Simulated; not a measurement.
# Ni on the Al site in Al₃GaN₄: how the atoms around it move

Ni on the Al site in Al₃GaN₄, a crystal with space group Pm: charge state −1, in a supercell of 96 atoms whose total spin moment was set to 2 μB. The atoms were relaxed with PBEsol.

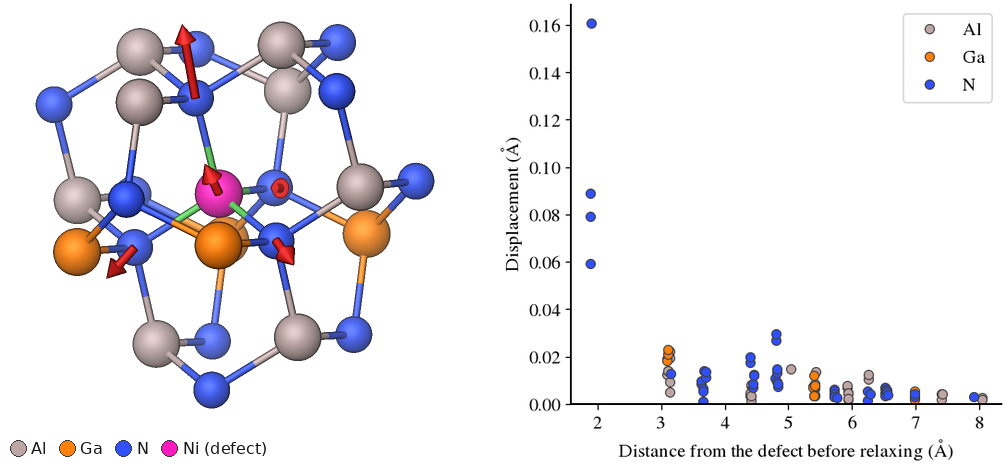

Left: the surroundings of the defect before relaxing, with arrows 9 times as long as the displacements. Right: how far each other atom moves.

The nearest neighbours of the Ni atom are four N. Their distance from it grows from 1.90 to 1.99 Å on average. The largest displacement of another atom is 0.16 Å; beyond 4.7 Å, half the shortest distance between a defect and its periodic image, no atom moves by more than 0.03 Å.

The run (relaxation of atoms, PBEsol, spin-polarised, Al35Ga12NiN48, 96 atoms, charge -1, k-mesh 1×1×1, cutoff 420 eV) took 2 min on 4 threads of Intel Xeon 6975P-C (Granite Rapids), shared host.
